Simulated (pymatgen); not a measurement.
# From the angles of a powder pattern to the lattice

The plot shows the powder lines of a cubic crystal, for Mo Kα radiation (0.7107 Å). The first seven lines stand at 2θ = 11.86°, 13.70°, 19.43°, 22.82°, 23.85°, 27.61° and 30.14°. What is the lattice, and how long is the edge of its cell?

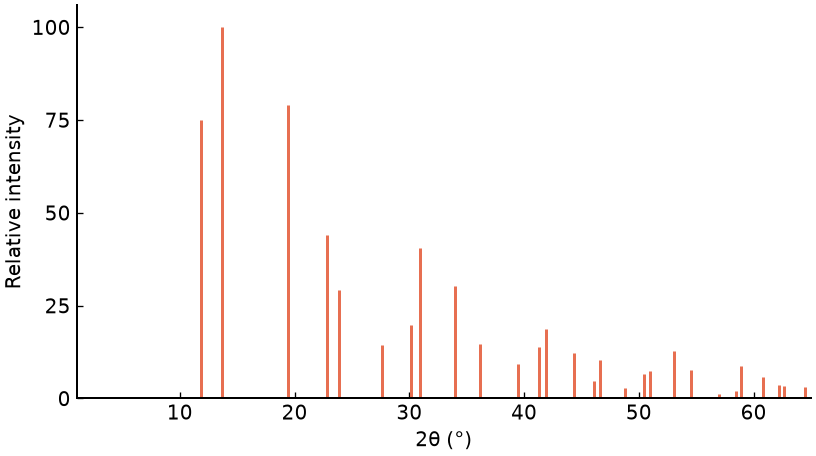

## Working

For a cubic cell sin² θ = λ²(h² + k² + l²)/(4a²), so the values of sin² θ stand to each other as sums of three squares. Divided by the first they become whole only when multiplied by 3:

| 2θ (°) | sin² θ | ratio to the first | × 3 | hkl | a (Å) |
| --- | --- | --- | --- | --- | --- |
| 11.86 | 0.01067 | 1.000 | 3 | 111 | 5.958 |
| 13.70 | 0.01423 | 1.333 | 4 | 200 | 5.959 |
| 19.43 | 0.02848 | 2.668 | 8 | 220 | 5.956 |
| 22.82 | 0.03914 | 3.667 | 11 | 311 | 5.958 |
| 23.85 | 0.04270 | 4.000 | 12 | 222 | 5.958 |
| 27.61 | 0.05694 | 5.335 | 16 | 400 | 5.957 |
| 30.14 | 0.06760 | 6.333 | 19 | 331 | 5.958 |

The sums 3, 4, 8, 11, 12, 16, 19 belong to indices that are all even or all odd ((111), (200), (220), (311), (222), (400), (331)), which marks a face-centred lattice. Each line then gives a = λ√(h² + k² + l²)/(2 sin θ); the mean is 5.958 Å. The lines were computed for EuS (space group Fm3̄m) with a = 5.957 Å. Lines under 0.5 % of the strongest are left out.

Cost of the run (pymatgen, X-ray powder pattern, EuS): 1.6 s of wall time on 1 thread of Arm Neoverse V2, shared host.
